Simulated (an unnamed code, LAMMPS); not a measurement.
**A ladder of settings on liquid K2CO3 at 1190 K (102 atoms)**

Aim: see how far forces, energy, pressure and gap of liquid K2CO3 at 1190 K (102 atoms) move when the settings change, and what each change costs.

Method: Kohn-Sham DFT, PBE, PAW (set soft_2), plane waves, in the unnamed code.

## 1. Set-up

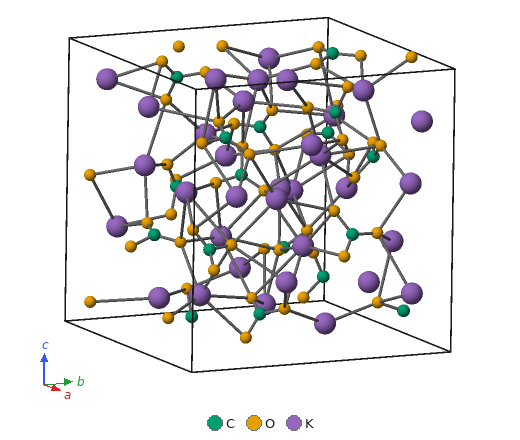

Start, viewed slightly off an axis; carbon teal, oxygen orange, potassium purple. Bonds to atoms that aren't drawn are left out. Some periodic images of atoms are drawn too.

The cell holds 102 atoms: 17 C, 51 O and 34 K. Its edges and angles: a = 12.710 Å, b = 12.710 Å, c = 12.710 Å, α = 90.0°, β = 90.0°, γ = 90.0°. 34 K+, 17 CO3 2- placed at random, at 1.9 g/cm³; overlaps pushed apart, then 10 ps at 1590 K with harmonic planar carbonate ions with charges +1 on C and -1 on O; Joung-Cheatham ions (J. Phys. Chem. B 112, 9020 (2008)); charges of ions scaled by 0.8. Snapshot after 20 ps at 1190 K and fixed volume.

Limits known from the start: The starting topology of bonds comes from the classical model, and needn't be the one that DFT or experiment would give. The Brillouin zone is sampled at Γ only, in a cell whose shortest periodic width is 13 Å.

## 2. The classical run that made the cell

A classical potential makes the cell.

This step: classical MD, harmonic planar carbonate ions with charges +1 on C and -1 on O; Joung-Cheatham ions (J. Phys. Chem. B 112, 9020 (2008)); charges of ions scaled by 0.8 (LAMMPS 22 Jul 2025 - Update 4).

Contents of in.lmp:

```
# liquid K2CO3
units real
atom_style full
boundary p p p
bond_style harmonic
angle_style harmonic
dihedral_style opls
improper_style harmonic
special_bonds lj 0 0 0.5 coul 0 0 0.75
read_data data.lmp
neigh_modify delay 0 every 1 check yes one 4000
comm_modify cutoff 12.0
timestep 0.5
thermo_style custom step time temp pe press density
thermo_modify norm yes
# push overlapping molecules apart
pair_style soft 2.6
pair_coeff * * 0.0
variable a equal ramp(1,60)
fix ad all adapt 1 pair soft a * * v_a
velocity all create 1590 345282 mom yes dist gaussian
fix lim all nve/limit 0.03
fix lan all langevin 1590 1590 50 345283 zero yes
thermo 1000
run 3000 post no
unfix ad
pair_style lj/cut/coul/long 9.0
pair_modify mix arithmetic tail yes
pair_coeff 1 1 0.0860 3.4000   # C
pair_coeff 2 2 0.1553 3.1660   # O
pair_coeff 3 3 0.4297 2.8384   # K
kspace_style pppm 1.0e-4
thermo 100
minimize 1e-5 1e-3 300 3000
# [... 15 lines left out ...]
compute msd all msd com yes
thermo 5000
fix md all nvt temp 1190 1190 100
run 20000 post no
print "== T1190: mean square displacement over the hold $(c_msd[4]:%.2f) A^2"
unfix md
uncompute msd
write_dump all custom T1190.dump id type xs ys zs modify sort id
```

Run with:

```bash
> lmp -in in.lmp -log none -nocite
```

Numbers of over 12 decimals in the logs are rounded to 6 here.

Log:

```text
LAMMPS (22 Jul 2025 - Update 4)
Reading data file ...
  orthogonal box = (0 0 0) to (12.7103 12.7103 12.7103)
  102 atoms
  orthogonal box = (0 0 0) to (12.7103 12.7103 12.7103)
  51 bonds
  51 angles
  17 impropers
   Step          Time           Temp          PotEng         Press         Density
         0   0              1590           0.016897305    10962.261      1.8999977
      1000   500            1437.8409      2.978797       26394.827      1.8999977
      2000   1000           1306.2103      2.5544733      22069.798      1.8999977
      3000   1500           1720.3789      2.6108131      31157.695      1.8999977
[... 29 lines left out ...]
   Step          Time           Temp          PotEng         Press         Density
[... 4 lines left out ...]
   Step          Time           Temp          PotEng         Press         Density
[... 2 lines left out ...]
     25000   24000          1101.499      -46.924093     -4006.0833      1.8999977
     30000   29000          1154.2477     -47.556198      1735.1182      1.8999977
     35000   34000          1104.5243     -46.904681     -4563.8836      1.8999977
     37000   36000          1208.7535     -47.216352      1267.1552      1.8999977
== T1190: mean square displacement over the hold 23.62 A^2
```

The input also reads data.lmp (atoms, bonds and types; not printed here).

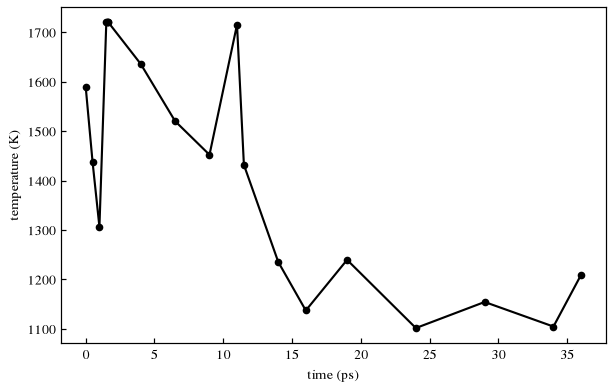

Temperature, plotted against time.

## 3. Plane-wave single point

The first run fixes the reference, at a cutoff of 420 eV.

Contents of input.yaml:

```yaml
crystal:
  lattice:
    - [12.7103, 0.0, 0.0]
    - [0.0, 12.7103, 0.0]
    - [0.0, 0.0, 12.7103]
  atoms:
    - { symbol: C, position: [0.43407, 0.12654, 0.37428] }
    - { symbol: O, position: [0.3293, 0.15021, 0.3953] }
    - { symbol: O, position: [0.50324, 0.19395, 0.35611] }
    - { symbol: O, position: [0.44398, 0.03119, 0.34164] }
    - { symbol: C, position: [0.80301, 0.63804, 0.83675] }
    - { symbol: O, position: [0.84838, 0.66081, 0.93355] }
    - { symbol: O, position: [0.71626, 0.57322, 0.84287] }
    - { symbol: O, position: [0.84931, 0.64327, 0.74813] }
    - { symbol: C, position: [0.1152, 0.43285, 0.0051] }
    - { symbol: O, position: [0.15386, 0.51642, 0.962] }
    - { symbol: O, position: [0.03967, 0.40427, 0.94801] }
    - { symbol: O, position: [0.08209, 0.4297, 0.09801] }
    - { symbol: C, position: [0.41195, 0.81613, 0.96157] }
    - { symbol: O, position: [0.45522, 0.73188, 0.93844] }
    - { symbol: O, position: [0.46406, 0.89925, 0.95616] }
    - { symbol: O, position: [0.30684, 0.81327, 0.96487] }
    - { symbol: C, position: [0.34247, 0.67232, 0.27434] }
    - { symbol: O, position: [0.26069, 0.63778, 0.2566] }
    - { symbol: O, position: [0.34538, 0.76002, 0.32847] }
    - { symbol: O, position: [0.42678, 0.61303, 0.28457] }
    - { symbol: C, position: [0.34532, 0.2485, 0.90652] }
    - { symbol: O, position: [0.36481, 0.1803, 0.97038] }
    - { symbol: O, position: [0.28518, 0.23775, 0.81715] }
    - { symbol: O, position: [0.37311, 0.34511, 0.92224] }
    - { symbol: C, position: [0.67378, 0.42049, 0.11652] }
    - { symbol: O, position: [0.74668, 0.47977, 0.14394] }
    - { symbol: O, position: [0.58259, 0.43317, 0.15536] }
    - { symbol: O, position: [0.68836, 0.36057, 0.04003] }
    - { symbol: C, position: [0.82916, 0.69779, 0.40599] }
    - { symbol: O, position: [0.7893, 0.64503, 0.48564] }
    - { symbol: O, position: [0.8662, 0.64909, 0.33863] }
    - { symbol: O, position: [0.8148, 0.80042, 0.40132] }
    - { symbol: C, position: [0.12039, 0.36325, 0.47184] }
    - { symbol: O, position: [0.1411, 0.31691, 0.55621] }
    - { symbol: O, position: [0.03629, 0.40302, 0.47658] }
    - { symbol: O, position: [0.15726, 0.32674, 0.38186] }
    - { symbol: C, position: [0.81742, 0.15183, 0.38946] }
    - { symbol: O, position: [0.89705, 0.13055, 0.3327] }
    - { symbol: O, position: [0.78858, 0.25021, 0.3936] }
    - { symbol: O, position: [0.79971, 0.09568, 0.46028] }
    - { symbol: C, position: [0.21093, 0.63879, 0.67847] }
    - { symbol: O, position: [0.14672, 0.56978, 0.6826] }
    - { symbol: O, position: [0.21165, 0.69636, 0.59328] }
    - { symbol: O, position: [0.27337, 0.6542, 0.7476] }
    - { symbol: C, position: [0.57118, 0.90109, 0.61963] }
    - { symbol: O, position: [0.65431, 0.88809, 0.67416] }
    - { symbol: O, position: [0.56287, 0.83272, 0.54878] }
    - { symbol: O, position: [0.4824, 0.94336, 0.65028] }
    - { symbol: C, position: [0.78928, 0.22087, 0.77512] }
    - { symbol: O, position: [0.80171, 0.12449, 0.76457] }
    - { symbol: O, position: [0.83802, 0.29052, 0.71951] }
    - { symbol: O, position: [0.70342, 0.23674, 0.81445] }
    - { symbol: C, position: [0.11513, 0.94921, 0.61762] }
    - { symbol: O, position: [0.17663, 0.00119, 0.54849] }
    - { symbol: O, position: [0.12215, 0.98042, 0.71134] }
    - { symbol: O, position: [0.02271, 0.91336, 0.59708] }
    - { symbol: C, position: [0.69929, 0.96351, 0.09355] }
    - { symbol: O, position: [0.75799, 0.02512, 0.14637] }
    - { symbol: O, position: [0.68738, 0.86949, 0.1276] }
    - { symbol: O, position: [0.71269, 0.97344, 0.99145] }
    - { symbol: C, position: [0.13691, 0.92849, 0.11466] }
    - { symbol: O, position: [0.09687, 0.87278, 0.0373] }
    - { symbol: O, position: [0.13769, 0.88788, 0.20314] }
    - { symbol: O, position: [0.1487, 0.02309, 0.0933] }
    - { symbol: C, position: [0.53028, 0.41212, 0.58265] }
    - { symbol: O, position: [0.47622, 0.44152, 0.67066] }
    - { symbol: O, position: [0.57615, 0.47932, 0.53123] }
    - { symbol: O, position: [0.51063, 0.32317, 0.5578] }
    - { symbol: K, position: [0.65762, 0.65339, 0.65759] }
    - { symbol: K, position: [0.12978, 0.80734, 0.42664] }
    - { symbol: K, position: [0.65842, 0.59181, 0.34174] }
    - { symbol: K, position: [0.20673, 0.04707, 0.88866] }
    - { symbol: K, position: [0.82045, 0.16388, 0.9913] }
    - { symbol: K, position: [0.90176, 0.92374, 0.80229] }
    - { symbol: K, position: [0.92159, 0.3998, 0.27508] }
    - { symbol: K, position: [0.40442, 0.62409, 0.49527] }
    - { symbol: K, position: [0.98072, 0.17291, 0.60445] }
    - { symbol: K, position: [0.68911, 0.66571, 0.06849] }
    [... 18 atom lines left out ...]
    - { symbol: K, position: [0.01279, 0.60558, 0.54272] }
    - { symbol: K, position: [0.07652, 0.63503, 0.15629] }
    - { symbol: K, position: [0.37132, 0.89799, 0.47231] }
    - { symbol: K, position: [0.68322, 0.92437, 0.3395] }
    - { symbol: K, position: [0.36278, 0.9935, 0.13178] }
    - { symbol: K, position: [0.37232, 0.5488, 0.87965] }
kpoints:
  mp_grid: { grid: [1, 1, 1] }
hamiltonian:
  xc: pbe
scf:
  occupations: { method: gaussian, width: 0.05 }
output:
  forces: true
  stress: true
  populations: intrinsic
  dos:
    method: { smearing: { sigma: 0.15 } }
    de: 0.1
    projected: { site_lists: { C: [C], K: [K], O: [O] } }
  eigenvalues: true
  write_density: true
  write_potential: true
  volumetric_format: npy
  elf: true
```

Run with:

```bash
> dft run input.yaml --threads 8 --pin off --max-ram 15872MiB --backend cpu --events-out ev --progress --plain --runs-dir out
```

Log:

```text
Engine: dft, aarch64-unknown-linux-gnu
Pseudopotentials: kind: paw
Pseudopotential: C, paw, valence charge 4, recommended cutoff 420 eV (normal), C.paw
Pseudopotential: O, paw, valence charge 6, recommended cutoff 420 eV (normal), O.paw
Pseudopotential: K, paw, valence charge 9, recommended cutoff 420 eV (normal), K.paw
[... 5 lines on functional and potentials left out ...]
Crystal: 102 atoms, lattice volume = 2053.371 Å³
Basis set: ecut = 420 eV, 40243 PW (Γ), exchange–correlation on 180×180×180 points (8 copies of the dense FFT grid, shifted against one another)
Bands: 442, of which v1, the nominal top of the filled ones, is band 340 counted from 1 (339 counted from 0)
Symmetry: 1 space group operations
Space group: P1 (ITA 1), of the structure as read, at distance tolerance 1.3e-4 Å
k-points: 1
[... 7 lines on functional and potentials left out ...]
Initial density: superposition of atomic densities (neutral atoms: chi_scale 0, normalization atom), corrected by the library's trained network
Initial wavefunctions: pseudopotential atomic-orbital guess
Functional: x = pbe(κ = 0.804, μ = 0.219515), c = pbe(β = 0.066725)
SCF iter   1: F=—  HF=-85514.778412 eV  |F-HF|=—  |Δ(HF+E_count)|=         —  Δρ=2.97e-3  dr2=3.37e-1  ethr=1.77e-3  ⟨swp⟩=6.0  Hψ=1922  notcnv=0  defer=64
preconditioner: auto → Resta (q_TF=auto, 2.269 Å⁻¹)  ε∞=2.9  [insulator: Δε(μ)=1.561 eV  Ē_g=14.595 eV  σ=0.050 eV  W_gap=1.00  n_scr=436 (ndim 8)  ℏωp=19.9 eV  f_vac=0.243  D(μ)=0.00/eV (n_scr^D=0)  ε∞_Penn≈2.9]
SCF iter   2: F=—  HF=-85514.723427 eV  |F-HF|=—  |Δ(HF+E_count)|=   5.50e-2  Δρ=1.53e-3  dr2=7.67e-2  ethr=4.96e-5  ⟨swp⟩=2.0  Hψ=812  notcnv=0  defer=94
SCF iter   3: F=—  HF=-85514.722588 eV  |F-HF|=—  |Δ(HF+E_count)|=   8.40e-4  Δρ=7.62e-4  dr2=2.79e-2  ethr=1.13e-5  ⟨swp⟩=2.0  Hψ=651  notcnv=0  defer=94
SCF iter   4: F=—  HF=-85514.719719 eV  |F-HF|=—  |Δ(HF+E_count)|=   2.87e-3  Δρ=4.01e-4  dr2=4.66e-3  ethr=4.10e-6  ⟨swp⟩=2.0  Hψ=650  notcnv=0  defer=94
SCF iter   5: F=—  HF=-85514.719345 eV  |F-HF|=—  |Δ(HF+E_count)|=   3.74e-4  Δρ=2.01e-4  dr2=7.96e-4  ethr=6.85e-7  ⟨swp⟩=3.0  Hψ=889  notcnv=0  defer=94
SCF iter   6: F=—  HF=-85514.719418 eV  |F-HF|=—  |Δ(HF+E_count)|=   7.29e-5  Δρ=8.50e-5  dr2=1.31e-4  ethr=1.17e-7  ⟨swp⟩=3.0  Hψ=789  notcnv=0  defer=94
SCF iter   7: F=—  HF=-85514.719488 eV  |F-HF|=—  |Δ(HF+E_count)|=   7.01e-5  Δρ=3.58e-5  dr2=2.51e-5  ethr=1.93e-8  ⟨swp⟩=3.0  Hψ=728  notcnv=0  defer=94
SCF iter   8: F=—  HF=-85514.719803 eV  |F-HF|=—  |Δ(HF+E_count)|=   3.15e-4  Δρ=1.22e-5  dr2=3.18e-6  ethr=3.69e-9  ⟨swp⟩=3.0  Hψ=773  notcnv=0  defer=94
SCF iter   9: F=—  HF=-85514.719806 eV  |F-HF|=—  |Δ(HF+E_count)|=   2.55e-6  Δρ=4.86e-6  dr2=4.89e-7  ethr=4.68e-10  ⟨swp⟩=3.0  Hψ=642  notcnv=0  defer=94
SCF iter  10: F=—  HF=-85514.719806 eV  |F-HF|=—  |Δ(HF+E_count)|=   3.91e-7  Δρ=2.77e-6  dr2=1.45e-7  ethr=1.47e-11  ⟨swp⟩=20.0  Hψ=4015  notcnv=0
SCF iter  11: F=-85514.719806 eV  HF=-85514.719806 eV  |F-HF|=1.12e-8  |Δ(HF+E_count)|=   2.92e-8  Δρ=7.03e-7  dr2=1.13e-8  ethr=1.47e-11  ⟨swp⟩=9.0  Hψ=2655  notcnv=0
SCF 1 converged in 11 iterations: F = -85514.719806 eV  dr2 = 1.13e-8
  greatest PAW one-centre occupation: 0.988 electrons in one spin orbital (limit 2), on the K atom at site 88 (counted from 0), in its partial waves of l = 0
SCF converged after 11 iterations
Free energy (F): -85514.719806 eV
Harris-Foulkes:  -85514.719806 eV  (|F-HF|=1.12e-8)
Internal energy: -85514.719806 eV  (E = F + TS)
E sigma→0 (E₀):  -85514.719806 eV
Fermi energy:    4.445076 eV
--- Per-component energies (eV) ---
  E_band       = -5877.414118
  E_kinetic    = 19217.427937
  E_local      = -54517.071430  (includes V_loc(G=0)·N_el)
  E_nonlocal   = 3364.608270
  E_hartree    = 20216.835067
  E_xc         = -9187.703730
  E_vxc        = -11432.276147  (∫ρ·V_xc dr)
  E_paw        = -36354.794543  (= ΣΔE_a)
  E_vpaw       = -2943.897585  (= ΣTr[D̂ρ^β])
  E_aug_tail   = 0.126808  (compensation charges beyond the density's cutoff)
  E_ewald      = -28254.148185
  E_smearing   = -0.000000  (= −TS)
  E_closure    = -0.000000  (closes the sum)
  Σ components = -85514.719806   (vs F -85514.719806, Δ=0.00e0)
--- Forces (eV/Å), atoms counted from 1 ---
  atom   1  C     -4.84511971    -0.99316611    -2.62060030
  atom   2  O      2.53426106     0.54850342     0.54291630
  atom   3  O      1.46471457     1.56562187     0.57166394
  atom   4  O      1.44900860    -1.42620066     0.25964927
  atom   5  C     -0.14770427    -3.98662906     3.47732597
  atom   6  O     -0.91156473     0.68510189    -3.12152423
  atom   7  O      1.10688077     2.14881216     0.02834939
  atom   8  O      0.38313886     1.63890309    -0.11115461
  atom   9  C     -5.32403867     5.54661587    -1.94640617
  atom  10  O      4.87792079     1.55823422     0.71360358
  atom  11  O     -2.68064052    -5.43849222    -5.27313629
  atom  12  O      2.63892200    -1.16335466     6.49905290
  atom  13  C     -4.80147196    -0.21205466    -1.86714564
  atom  14  O      2.94623486    -4.49820865     0.17008173
[...]
atom 101  K      0.12480340    -0.47517811     0.25377877
  atom 102  K     -0.59370274    -0.02753494    -0.95310090
  max |Σ_I F_I| component: 1.32e-5 eV/Å
--- Stress (GPa, compression-positive) ---
        3.183240       0.763558       0.106085
        0.763558       4.752027       1.217462
        0.106086       1.217463       4.579780
  P = ⅓ Tr σ = 4.1717 GPa (41.717 kbar)
--- Band table (eV) ---
  k-point 0: bands = ["-28.5113", "-27.5498", "-27.3931", "-27.3627", [... 426 levels ...], "9.7971", "9.8339", "9.8608", "9.8932", "9.9092", "9.9298", "9.9459", "9.9716", "9.9885", "10.0119", "10.0552", "10.0795"]
--- intrinsic populations: 102 sites ---
  site symbol       q [e]
     0      C      3.4141
     1      O      6.8308
     2      O      6.7007
[...]
101      K      8.1679
  spilling = 0.000000 (of n_electrons = 680.000000)
```

The job ended after 32 s (8 threads of Arm Neoverse V1, shared host; peak memory 2.8 GiB).

The run gave:

- free energy: -85514.7198 eV
- free energy per atom: -838.3796 eV/atom
- SCF cycles: 11
- pressure: 4.172 GPa
- r.m.s. force component: 2.594 eV/Å
- longest force: 11.41 eV/Å
- Fermi energy: 4.445 eV
- gap (highest filled to lowest empty level): 1.217 eV

The r.m.s. force component of 2.6 eV/Å and the pressure of 4.2 GPa set the scale for the differences below.

## 4. Dispersion D4

Semilocal functionals miss long-range dispersion, so a term for it is added. Such a term doesn't depend on the density, so the levels stay.

This step: Kohn-Sham DFT, PBE+D4, PAW (set soft_2), plane waves (unnamed code).

input.yaml, the sections that differ from step 3:

```yaml
hamiltonian:
  xc: pbe
  dispersion: d4
output:
  forces: true
  stress: true
  populations: true
  dos:
    method: { smearing: { sigma: 0.08 } }
    de: 0.1
    projected: { site_lists: { C: [C], K: [K], O: [O] } }
  eigenvalues: true
# crystal, kpoints, scf: as in step 3
```

Log:

```text
[...]
Crystal: 102 atoms, lattice volume = 2053.371 Å³
Basis set: ecut = 420 eV, 40243 PW (Γ), exchange–correlation on 180×180×180 points (8 copies of the dense FFT grid, shifted against one another)
Bands: 442, of which v1, the nominal top of the filled ones, is band 340 counted from 1 (339 counted from 0)
Symmetry: 1 space group operations
[...]
k-points: 1
[...]
SCF iter   1: F=—  HF=-85522.335037 eV  |F-HF|=—  |Δ(HF+E_count)|=         —  Δρ=2.97e-3  dr2=3.37e-1  ethr=1.77e-3  ⟨swp⟩=6.0  Hψ=1922  notcnv=0  defer=64
[...]
SCF iter  10: F=—  HF=-85522.276431 eV  |F-HF|=—  |Δ(HF+E_count)|=   3.91e-7  Δρ=2.77e-6  dr2=1.45e-7  ethr=1.47e-11  ⟨swp⟩=16.0  Hψ=2719  notcnv=0
SCF iter  11: F=-85522.276431 eV  HF=-85522.276431 eV  |F-HF|=1.11e-8  |Δ(HF+E_count)|=   2.88e-8  Δρ=7.04e-7  dr2=1.13e-8  ethr=1.47e-11  ⟨swp⟩=5.0  Hψ=1459  notcnv=0
SCF 1 converged in 11 iterations: F = -85522.276431 eV  dr2 = 1.13e-8
[...]
SCF converged after 11 iterations
Free energy (F): -85522.276431 eV
[...]
Internal energy: -85522.276431 eV  (E = F + TS)
E sigma→0 (E₀):  -85522.276431 eV
Fermi energy:    4.445076 eV
[...]
Σ components = -85522.276431   (vs F -85522.276431, Δ=0.00e0)
--- Forces (eV/Å), atoms counted from 1 ---
  atom   1  C     -4.84493348    -0.99293672    -2.61476490
  atom   2  O      2.52500041     0.55129834     0.55280487
  atom   3  O      1.47198605     1.56988423     0.57675635
  atom   4  O      1.44823447    -1.43218535     0.26875857
[...]
atom 102  K     -0.59854113    -0.02582859    -0.95752363
  max |Σ_I F_I| component: 1.64e-5 eV/Å
--- Stress (GPa, compression-positive) ---
        2.625264       0.768240       0.104517
        0.768240       4.191187       1.218027
        0.104518       1.218027       4.021996
  P = ⅓ Tr σ = 3.6128 GPa (36.128 kbar)
--- Band table (eV) ---
[...]
--- Löwdin populations: 102 sites ---
  site symbol       q [e]
     0      C      3.3729
     1      O      6.7332
     2      O      6.6115
[...]
101      K      8.1684
  spilling = 0.008597 (of n_electrons = 680.000000)
```

Run time: 29 s. Hardware: 8 threads; peak memory 2.8 GiB; 3.6 min of CPU time.

Forces differ from the reference by 4.8 meV/Å r.m.s., 0.18 % of their size; the pressure by -0.56 GPa.

[end of part 1 of 3]

[Logs are printed without paths, hosts, clocks, repeated set-up lines and the standing remarks that a program may print on its own settings, such as how far it seeks lower states.]

[Hosts, paths, dates, database ids (printed as entryN), source tags and the programs' standing remarks are cut or masked in the printed files.]
